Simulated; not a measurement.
## Tuning the hybrid under G0W0: MoS2 (P6_3/mmc)

How do the start's gap and the G0W0 gap of MoS2 (P6_3/mmc) follow the exact-exchange fraction?

Main program and level: unnamed code; G0W0 on a series of starts, plane waves, PAW.

The database entry behind the starting cell differs from later determinations by our own check (about 0.3 % long), so it need not match the best structure at ambient conditions.

## (1) Set-up

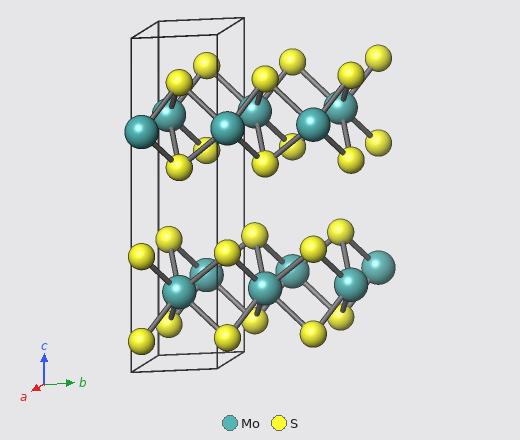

Start, viewed slightly off an axis; molybdenum teal, sulfur yellow. 2×3×1 cells are drawn.

Structure file:

```cif
data_structure
_symmetry_space_group_name_H-M 'P 1'
_symmetry_Int_Tables_number 1
_cell_length_a 3.1690
_cell_length_b 3.1690
_cell_length_c 12.3240
_cell_angle_alpha 90.000
_cell_angle_beta 90.000
_cell_angle_gamma 120.000
_cell_volume 107.18
loop_
_atom_site_label
_atom_site_type_symbol
_atom_site_fract_x
_atom_site_fract_y
_atom_site_fract_z
_atom_site_occupancy
Mo1 Mo 0.33333 0.66667 0.25000 1
Mo2 Mo 0.66667 0.33333 0.75000 1
S3 S 0.33333 0.66667 0.62300 1
S4 S 0.66667 0.33333 0.12300 1
S5 S 0.33333 0.66667 0.87700 1
S6 S 0.66667 0.33333 0.37700 1
```

The cell and positions come from the Crystallography Open Database and are kept as given unless a step says otherwise. The default PAW set here is soft_2. Its files were made with PBE.

## (2) Start PBE

Now the one-shot GW correction: screening in the RPA, then the self-energy of the levels asked for.

This step: G0W0 on PBE, plane waves, PAW.

input.yaml reads:

```yaml
crystal:
  lattice:
    - [3.169, 0.0, 0.0]
    - [-1.5845, 2.7444345046, 0.0]
    - [0.0, 0.0, 12.324]
  atoms:
    - { symbol: Mo, position: [0.3333333333, 0.6666666667, 0.25] }
    - { symbol: Mo, position: [0.6666666667, 0.3333333333, 0.75] }
    - { symbol: S, position: [0.3333333333, 0.6666666667, 0.623] }
    - { symbol: S, position: [0.6666666667, 0.3333333333, 0.123] }
    - { symbol: S, position: [0.3333333333, 0.6666666667, 0.877] }
    - { symbol: S, position: [0.6666666667, 0.3333333333, 0.377] }
kpoints:
  mp_grid: { grid: [6, 6, 2] }
hamiltonian:
  xc: pbe
scf:
  occupations: { method: fixed }
gw:
  n_empty_bands: 447
  ecut_chi: 150.0
  qp_bands: [v2, c2]
  qp_kpoints: band_edges
  screening: { model: contour_deformation }
```

On the command line:

```sh
> dft run input.yaml --threads 3 --pin off --max-ram 92160MiB --backend cuda --events-out ev --progress --plain --runs-dir out --devices 1 --max-vram 13GiB  # rebuilt from the run's record
```

Numbers of over 12 decimals in the logs are rounded to 6 here.

The program printed:

```text
GPUs: using 1 of 1 available (devices: 1).
Engine: dft, x86_64-unknown-linux-gnu
Pseudopotentials: kind: paw
Pseudopotential: Mo, paw, valence charge 14, recommended cutoff 420 eV (normal), Mo.paw
Pseudopotential: S, paw, valence charge 6, recommended cutoff 420 eV (normal), S.paw
Functional definition: PBE
  parameter kappa = 0.804
  parameter beta = 0.066725
  exchange = pbe_x(kappa = kappa, mu = beta*pi^2/3)
  correlation = pbe_c(beta = beta)
device memory: the entry about to start is reckoned to put 1.1 GiB on a device that reports 56.4 GiB free (of which the cap on the GPU budget leaves the run 13.0 GiB)
GPU FFT provider: cuFFT
GPU libraries: cuBLAS 13.8.2, cuFFT 12.4.0, cuSOLVER 12.3.4
Crystal: 6 atoms, lattice volume = 107.183 Å³
Basis set: ecut = 420 eV, 2081 PW (Γ)
Bands: 32, of which v1, the nominal top of the filled ones, is band 26 counted from 1 (25 counted from 0)
Symmetry: 24 space group operations
Space group: P63/mmc (ITA 194), of the structure as read, at distance tolerance 4.8e-5 Å
k-points: 14 of 72
Non-local potential: Mo, projectors of the file, l = 0: 3, l = 1: 2, l = 2: 2, l = 3: 1
Non-local potential: S, projectors of the file, l = 0: 2, l = 1: 2, l = 2: 2
PAW form: soft (Blöchl's): semilocal exchange-correlation on the pseudo side does not see the compensation charge
PAW one-centre angular grid: Mo, 590 points (default); XC on 64 Gauss nodes
PAW one-centre angular grid: S, 110 points (default); XC on 64 Gauss nodes
Initial density: superposition of atomic densities (neutral atoms: chi_scale 0, normalization atom), corrected by the library's trained network
Initial wavefunctions: pseudopotential atomic-orbital guess
GPU buffer pool allocated for 51840 grid points (all kernels)
GPU transforms: local potential and band sums: pruned to the plane-wave sphere, on 24×24×90
Functional: x = pbe(κ = 0.804, μ = 0.219515), c = pbe(β = 0.066725)
SCF iter   1: F=—  HF=-13525.526697 eV  |F-HF|=—  |Δ(HF+E_count)|=         —  Δρ=5.46e-3  dr2=7.41e-3  ethr=1.77e-3  ⟨swp⟩=5.0  Hψ=1664  notcnv=0  defer=42
preconditioner: auto → Resta (q_TF=auto, 2.418 Å⁻¹)  ε∞=8.7  [insulator: Δε(μ)=0.887 eV  Ē_g=7.751 eV  n_scr=26 (ndim 8)  ℏωp=21.5 eV  f_vac=0.016  ε∞_Penn≈8.7]
SCF iter   2: F=—  HF=-13525.535933 eV  |F-HF|=—  |Δ(HF+E_count)|=   9.24e-3  Δρ=3.13e-3  dr2=2.37e-3  ethr=1.42e-5  ⟨swp⟩=2.0  Hψ=843  notcnv=0  defer=54
SCF iter   3: F=—  HF=-13525.540700 eV  |F-HF|=—  |Δ(HF+E_count)|=   4.77e-3  Δρ=4.94e-4  dr2=6.38e-4  ethr=4.55e-6  ⟨swp⟩=2.0  Hψ=698  notcnv=0  defer=54
SCF iter   4: F=—  HF=-13525.540635 eV  |F-HF|=—  |Δ(HF+E_count)|=   6.54e-5  Δρ=1.15e-4  dr2=1.09e-5  ethr=1.23e-6  ⟨swp⟩=2.1  Hψ=557  notcnv=0  defer=35
SCF iter   5: F=—  HF=-13525.540645 eV  |F-HF|=—  |Δ(HF+E_count)|=   1.04e-5  Δρ=5.19e-5  dr2=2.42e-6  ethr=2.09e-8  ⟨swp⟩=2.0  Hψ=619  notcnv=0  defer=2
SCF iter   6: F=—  HF=-13525.540647 eV  |F-HF|=—  |Δ(HF+E_count)|=   2.21e-6  Δρ=8.56e-6  dr2=1.01e-7  ethr=4.65e-9  ⟨swp⟩=2.0  Hψ=648  notcnv=0  defer=2
SCF iter   7: F=-13525.540647 eV  HF=-13525.540647 eV  |F-HF|=7.09e-10  |Δ(HF+E_count)|=   5.96e-8  Δρ=2.23e-6  dr2=6.40e-9  ethr=1.92e-10  ⟨swp⟩=4.9  Hψ=1310  notcnv=0
SCF 1 converged in 7 iterations: F = -13525.540647 eV  dr2 = 6.40e-9
[...]
device memory: the entry about to start is reckoned to put 1.2 GiB (of the 1.3 GiB reckoned in all, the device holds 0.1 GiB already) on a device that reports 57.4 GiB free (of which the cap on the GPU budget leaves the run 12.9 GiB)
NSCF: frozen V_eff on 14 k-points, pencils in batches of 32, up to order 128
[...]
device memory: the entry about to start is reckoned to put 4.8 GiB on a device that reports 60.4 GiB free (of which the cap on the GPU budget leaves the run 13.0 GiB)
NSCF: frozen V_eff on 14 k-points
G₀W₀ screening: q 1/14
[... further progress lines ...]
SCF converged after 7 iterations
Free energy (F): -13525.540647 eV
Harris-Foulkes:  -13525.540647 eV  (|F-HF|=7.09e-10)
Internal energy: -13525.540647 eV  (E = F + TS)
E sigma→0 (E₀):  -13525.540647 eV
Fermi energy:    10.896774 eV
--- Per-component energies (eV) ---
  E_band       = -312.442293
  E_kinetic    = 1312.080568
  E_local      = -3923.171117  (includes V_loc(G=0)·N_el)
  E_nonlocal   = 398.377367
  E_hartree    = 1508.576741
  E_xc         = -757.133550
  E_vxc        = -810.200444  (∫ρ·V_xc dr)
  E_paw        = -8803.054294  (= ΣΔE_a)
  E_vpaw       = -306.678742  (= ΣTr[D̂ρ^β])
  E_aug_tail   = 0.000083  (compensation charges beyond the density's cutoff)
  E_ewald      = -3261.216446
  E_smearing   = -0.000000  (= −TS)
  E_closure    = 0.000000  (closes the sum)
  Σ components = -13525.540647   (vs F -13525.540647, Δ=0.00e0)
--- Band table (eV; the first three rows and the last of 14) ---
  k-point 0: bands = [... 22 lower, 8.7669, 9.7117, 9.7496, 10.8968, 12.9944, 12.9944, 13.0224, 13.0224, ... 2 higher]
  k-point 1: bands = [... 22 lower, 8.7436, 8.7436, 10.6302, 10.6302, 12.9998, 12.9998, 12.9998, 12.9998, ... 2 higher]
  k-point 2: bands = [... 22 lower, 8.8399, 9.7099, 9.7325, 10.1259, 12.3854, 12.7493, 12.7590, 12.9531, ... 2 higher]
  k-point 13: bands = [... 22 lower, 8.0256, 8.0256, 10.2018, 10.2018, 11.9456, 11.9456, 13.1987, 13.1987, ... 2 higher]
--- G₀W₀: contour deformation, 7 samples at zero and on the imaginary axis and 1 off it, 72 q-points, 447 empty bands' worth ---
  eigenvalues of the whole cell's RPA ε∞ on this k-mesh (on a slab, of 1 + 4πα/V) = 6.2322, 15.0067, 15.0067; static W/v taken at q = 0 is 0.069631
  bands read: the sum over 473 bands ends inside a degenerate multiplet in 7 slots, whose members it reads at an even weight; the widest, k=1: bands 473 to 474 (counted from 1) at 1/2 each
  gw.qp_kpoints: band_edges: 12 of 14 stored k-points solved, in 1 pass; an edge of the gap read off the rows below is read off those points alone
    valence top: of the k-points left out ik 7 came nearest to being solved in a further pass, in band 25 (counted from 1, as in the quasiparticle table): it holds the edge there only if its correction is more favourable than any solved in that band by at least 1.278 eV; those differ by 0.409 eV
    conduction bottom: of the k-points left out ik 5 came nearest to being solved in a further pass, in band 27 (counted from 1, as in the quasiparticle table): it holds the edge there only if its correction is more favourable than any solved in that band by at least 0.667 eV; those differ by 0.249 eV
    ik  band        ε_KS         Σx   Σc(E_QP)       V_xc       Z   E_QP_lin       E_QP  E_QP is
     0    25      9.7496   -18.6978     0.9946   -17.5874  0.7288     9.6335     9.6338  root
     0    26     10.8968   -19.7402     0.4696   -19.1818  0.7361    10.8078    10.8079  root
     0    27     12.9944   -13.7864    -4.3866   -18.5169  0.7387    13.3406    13.3383  root
     0    28     12.9944   -13.7864    -4.3866   -18.5169  0.7387    13.3406    13.3383  root
     1    25     10.6302   -19.4298     0.7355   -18.5535  0.7378    10.4892    10.4894  root
     1    26     10.6302   -19.4298     0.7355   -18.5535  0.7378    10.4892    10.4894  root
     1    27     12.9998   -13.7331    -4.3820   -18.4521  0.7384    13.3391    13.3368  root
     1    28     12.9998   -13.7331    -4.3820   -18.4521  0.7384    13.3391    13.3368  root
     2    25      9.7325   -18.5719     1.9081   -16.2166  0.7449     9.2819     9.2853  root
     2    26     10.1259   -19.4072     0.8617   -18.4311  0.7345    10.0113    10.0115  root
     2    27     12.3854   -13.5782    -4.1518   -17.9885  0.7384    12.6451    12.6439  root
     2    28     12.7493   -14.1025    -4.1832   -18.5698  0.7293    13.0351    13.0334  root
     3    25     10.0751   -19.3895     0.9960   -18.2493  0.7349     9.9306     9.9309  root
     3    26     10.0751   -19.3895     0.9960   -18.2493  0.7349     9.9306     9.9309  root
[...]
12    28     11.9443   -16.1257    -4.0164   -20.5483  0.7310    12.3532    12.3504  root
    13    25     10.2018   -19.2682     0.4195   -18.8105  0.7372    10.1635    10.1635  root
    13    26     10.2018   -19.2682     0.4195   -18.8105  0.7372    10.1635    10.1635  root
    13    27     11.9456   -16.1207    -4.0160   -20.5422  0.7310    12.3539    12.3511  root
    13    28     11.9456   -16.1207    -4.0160   -20.5422  0.7310    12.3539    12.3511  root
```

Elapsed: 23 s, on 1 × NVIDIA H100 80GB HBM3 (shared by 6 runs) with 3 threads of AMD EPYC 7R13 (Zen 3), shared host; peak memory 1.8 GiB; 37 s of CPU time.

Reading the cycles: dr2 is the Hartree energy of the density residual (eV), the measure of convergence; HF is the Harris–Foulkes estimate of the energy, which meets the free energy F at convergence.

Numbers from this step:

- bands summed: 473
- RPA ε∞ on this mesh (eigenvalues): 6.232, 15.01, 15.01
- plane waves in the screening matrix: 463
- q-points in the mesh: 72
- G0W0 gap on the mesh: 1.241 eV
- k of the valence top: 0, 0, 0
- k of the conduction bottom: 0.1667, 0.1667, 0
- starting gap on the mesh: 0.8857 eV
- Z at the valence top: 0.7361
- Z at the conduction bottom: 0.7468
- least direct G0W0 gap on the computed points: 2.086 eV

The gap on the mesh goes from 0.89 eV to 1.24 eV, a correction of +0.36 eV. Between the two edge states, bare exchange in place of the xc potential would open the gap by 4.75 eV, and correlation takes back 4.39 eV.

## (3) Start PBE with 15 % exact exchange

The share of exact exchange in the start is moved, to follow start and result together. These starts are built on PBE, whatever the semilocal base run was.

This step: G0W0 on PBE (exact-exchange fraction 0.15), plane waves, PAW.

Changes to input.yaml since step 2:

```diff
@@ -15,3 +15,3 @@
 hamiltonian:
-  xc: pbe
+  xc: { exchange: pbe, correlation: pbe, exx: { coeff: 0.15 } }
 scf:
```

The program printed:

```text
GPUs: using 1 of 1 available (devices: 1).
[...]
davidson cushion auto → on  (no smearing: the cushion is to keep the highest requested band from converging to the state above it; pin scf.eigensolver.cushion to override)
[...]
GPU FFT provider: cuFFT
GPU libraries: cuBLAS 13.8.2, cuFFT 12.4.0, cuSOLVER 12.3.4
Crystal: 6 atoms, lattice volume = 107.183 Å³
Basis set: ecut = 420 eV, 2081 PW (Γ)
Bands: 32, of which v1, the nominal top of the filled ones, is band 26 counted from 1 (25 counted from 0)
Symmetry: 24 space group operations
[...]
k-points: 14 of 72
[...]
GPU buffer pool allocated for 51840 grid points (all kernels)
[...]
SCF iter   1: F=—  HF=-13525.524321 eV  |F-HF|=—  |Δ(HF+E_count)|=         —  Δρ=5.52e-3  dr2=7.74e-3  ethr=1.77e-3  ⟨swp⟩=5.7  Hψ=1935  notcnv=0
[...]
0    25      9.2400   -18.7223     0.9391   -17.9722  0.7603     9.4286     9.4290  root
     0    26     10.4811   -19.7758     0.4957   -19.4384  0.7658    10.6392    10.6394  root
     0    27     13.4099   -13.6637    -4.2850   -17.9942  0.7669    13.4553    13.4553  root
     0    28     13.4099   -13.6637    -4.2850   -17.9942  0.7669    13.4553    13.4553  root
     1    25     10.1818   -19.4663     0.7297   -18.8712  0.7668    10.3162    10.3164  root
     1    26     10.1818   -19.4663     0.7297   -18.8712  0.7668    10.3162    10.3164  root
     1    27     13.4154   -13.6140    -4.2763   -17.9287  0.7667    13.4539    13.4539  root
     1    28     13.4154   -13.6140    -4.2763   -17.9287  0.7667    13.4539    13.4539  root
[...]
13    25      9.7684   -19.1704     0.3595   -19.0187  0.7667     9.9758     9.9761  root
    13    26      9.7684   -19.1704     0.3595   -19.0187  0.7667     9.9758     9.9761  root
    13    27     12.1957   -16.0196    -3.8569   -20.0225  0.7610    12.3420    12.3417  root
    13    28     12.1957   -16.0196    -3.8569   -20.0225  0.7610    12.3420    12.3417  root
[key lines of the parts left out:]
Free energy (F): -13529.094608 eV
Fermi energy:    10.481072 eV
```

The job ended after 86 s (1 × NVIDIA H100 80GB HBM3 (shared by 6 runs) with 3 threads; peak memory 2.1 GiB).

Numbers from this step:

* bands summed: 473
* RPA ε∞ on this mesh (eigenvalues): 5.199, 11.72, 11.72
* plane waves in the screening matrix: 463
* q-points in the mesh: 72
* G0W0 gap on the mesh: 1.452 eV
* k of the valence top: 0, 0, 0
* k of the conduction bottom: 0.1667, 0.1667, 0
* starting gap on the mesh: 1.607 eV
* Z at the valence top: 0.7658
* Z at the conduction bottom: 0.7742
* least direct G0W0 gap on the computed points: 2.263 eV

Against the run with 6×6×2 mesh, 447 empty bands, screening to 150 eV on PBE, the gap moves by +0.21 eV, while the start moved by +0.72 eV.

## (4) Start PBE with 20 % exact exchange

This step: G0W0 on PBE (exact-exchange fraction 0.2), plane waves, PAW.

Changes to input.yaml since step 3:

```diff
@@ -15,3 +15,3 @@
 hamiltonian:
-  xc: { exchange: pbe, correlation: pbe, exx: { coeff: 0.15 } }
+  xc: { exchange: pbe, correlation: pbe, exx: { coeff: 0.2 } }
 scf:
```

The program printed:

```text
GPUs: using 1 of 1 available (devices: 1).
[...]
GPU FFT provider: cuFFT
GPU libraries: cuBLAS 13.8.2, cuFFT 12.4.0, cuSOLVER 12.3.4
Crystal: 6 atoms, lattice volume = 107.183 Å³
Basis set: ecut = 420 eV, 2081 PW (Γ)
Bands: 32, of which v1, the nominal top of the filled ones, is band 26 counted from 1 (25 counted from 0)
Symmetry: 24 space group operations
[...]
k-points: 14 of 72
[...]
1    27     13.5582   -13.5744    -4.2437   -17.7484  0.7746    13.4886    13.4886  root
     1    28     13.5582   -13.5744    -4.2437   -17.7484  0.7746    13.4886    13.4886  root
[...]
13    25      9.6250   -19.1350     0.3405   -19.0865  0.7750     9.9163     9.9169  root
    13    26      9.6250   -19.1350     0.3405   -19.0865  0.7750     9.9163     9.9169  root
    13    27     12.2785   -15.9894    -3.8070   -19.8525  0.7694    12.3346    12.3346  root
    13    28     12.2785   -15.9894    -3.8070   -19.8525  0.7694    12.3346    12.3346  root
[key lines of the parts left out:]
Free energy (F): -13530.305768 eV
Fermi energy:    10.336412 eV
```

It took 83 s on 1 × NVIDIA H100 80GB HBM3 (shared by 6 runs) with 3 threads; peak memory 2.1 GiB; 2.1 min of CPU time.

Numbers from this step:

| Property | Result |
| --- | --- |
| bands summed | 473 |
| RPA ε∞ on this mesh (eigenvalues) | 4.951, 10.94, 10.94 |
| plane waves in the screening matrix | 463 |
| G0W0 gap on the mesh | 1.520 eV |
| k of the valence top | 0, 0, 0 |
| k of the conduction bottom | 0.1667, 0.1667, 0 |
| starting gap on the mesh | 1.857 eV |
| least direct G0W0 gap on the computed points | 2.315 eV |

Against the run with 6×6×2 mesh, 447 empty bands, screening to 150 eV on PBE with 15 % exact exchange, the gap moves by +0.07 eV, while the start moved by +0.25 eV.

## (5) Start PBE with 40 % exact exchange

This step: G0W0 on PBE (exact-exchange fraction 0.4), plane waves, PAW.

Changes to input.yaml since step 4:

```diff
@@ -15,3 +15,3 @@
 hamiltonian:
-  xc: { exchange: pbe, correlation: pbe, exx: { coeff: 0.2 } }
+  xc: { exchange: pbe, correlation: pbe, exx: { coeff: 0.4 } }
 scf:
```

The program printed:

```text
GPUs: using 1 of 1 available (devices: 1).
[...]
GPU FFT provider: cuFFT
GPU libraries: cuBLAS 13.8.2, cuFFT 12.4.0, cuSOLVER 12.3.4
Crystal: 6 atoms, lattice volume = 107.183 Å³
Basis set: ecut = 420 eV, 2081 PW (Γ)
Bands: 32, of which v1, the nominal top of the filled ones, is band 26 counted from 1 (25 counted from 0)
Symmetry: 24 space group operations
[...]
k-points: 14 of 72
[...]
1    27     14.1496   -13.4169    -4.1211   -17.0005  0.8014    13.6145    13.6122  root
     1    28     14.1496   -13.4169    -4.1211   -17.0005  0.8014    13.6145    13.6122  root
[...]
13    25      9.0601   -18.9798     0.2674   -19.3461  0.8030     9.6919     9.6938  root
    13    26      9.0601   -18.9798     0.2674   -19.3461  0.8030     9.6919     9.6938  root
    13    27     12.6014   -15.8874    -3.6160   -19.1928  0.7976    12.2914    12.2908  root
    13    28     12.6014   -15.8874    -3.6160   -19.1928  0.7976    12.2914    12.2908  root
[key lines of the parts left out:]
Free energy (F): -13535.278415 eV
Fermi energy:    9.728034 eV
```

It took 70 s on 1 × NVIDIA H100 80GB HBM3 (shared by 6 runs) with 3 threads; peak memory 2.1 GiB; 92 s of CPU time.

This step gave:

| Property | Result |
| --- | --- |
| bands summed | 473 |
| RPA ε∞ on this mesh (eigenvalues) | 4.225, 8.660, 8.660 |
| plane waves in the screening matrix | 463 |
| G0W0 gap on the mesh | 1.784 eV |
| k of the valence top | 0, 0, 0 |
| k of the conduction bottom | 0.1667, 0.1667, 0 |
| starting gap on the mesh | 2.872 eV |
| least direct G0W0 gap on the computed points | 2.495 eV |

Against the run with 6×6×2 mesh, 447 empty bands, screening to 150 eV on PBE with 20 % exact exchange, the gap moves by +0.26 eV, while the start moved by +1.02 eV.

## (6) Start PBE with 50 % exact exchange

This step: G0W0 on PBE (exact-exchange fraction 0.5), plane waves, PAW.

Changes to input.yaml since step 5:

```diff
@@ -15,3 +15,3 @@
 hamiltonian:
-  xc: { exchange: pbe, correlation: pbe, exx: { coeff: 0.4 } }
+  xc: { exchange: pbe, correlation: pbe, exx: { coeff: 0.5 } }
 scf:
```

The program printed:

```text
GPUs: using 1 of 1 available (devices: 1).
[...]
GPU FFT provider: cuFFT
GPU libraries: cuBLAS 13.8.2, cuFFT 12.4.0, cuSOLVER 12.3.4
Crystal: 6 atoms, lattice volume = 107.183 Å³
Basis set: ecut = 420 eV, 2081 PW (Γ)
Bands: 32, of which v1, the nominal top of the filled ones, is band 26 counted from 1 (25 counted from 0)
Symmetry: 24 space group operations
[...]
k-points: 14 of 72
[...]
1    27     14.4568   -13.3387    -4.0628   -16.6116  0.8125    13.6711    13.6668  root
     1    28     14.4568   -13.3387    -4.0628   -16.6116  0.8125    13.6711    13.6668  root
[...]
13    25      8.7848   -18.8936     0.2317   -19.4670  0.8147     9.5873     9.5900  root
    13    26      8.7848   -18.8936     0.2317   -19.4670  0.8147     9.5873     9.5900  root
    13    27     12.7556   -15.8477    -3.5237   -18.8772  0.8093    12.2627    12.2614  root
    13    28     12.7556   -15.8477    -3.5237   -18.8772  0.8093    12.2627    12.2614  root
[key lines of the parts left out:]
Free energy (F): -13537.839571 eV
Fermi energy:    9.406146 eV
```

It took 58 s on 1 × NVIDIA H100 80GB HBM3 (shared by 6 runs) with 3 threads; peak memory 2.1 GiB.

Numbers from this step:

* bands summed: 473
* RPA ε∞ on this mesh (eigenvalues): 3.964, 7.860, 7.860
* plane waves in the screening matrix: 463
* G0W0 gap on the mesh: 1.912 eV
* k of the valence top: 0, 0, 0
* k of the conduction bottom: 0.1667, 0.1667, 0
* starting gap on the mesh: 3.348 eV
* least direct G0W0 gap on the computed points: 2.570 eV

Against the run with 6×6×2 mesh, 447 empty bands, screening to 150 eV on PBE with 40 % exact exchange, the gap moves by +0.13 eV, while the start moved by +0.48 eV.

(Part 1 of 2 ends here.)

[Paths, hosts, dates, memory and timing lines, banners, echoed tables and standing remarks are left out of the program output.]

[Logs are printed without paths, hosts, clocks, repeated set-up lines and the standing remarks that a program may print on its own settings, such as how far it seeks lower states.]

[Runs of the session that timed out or met a known fault of the program may be left out.]

[Cells called generated may have been cut or substituted from an entry of the Crystallography Open Database or the Materials Project.]

[Hosts, paths, dates, database ids (printed as entryN), source tags and the programs' standing remarks are cut or masked in the printed files.]
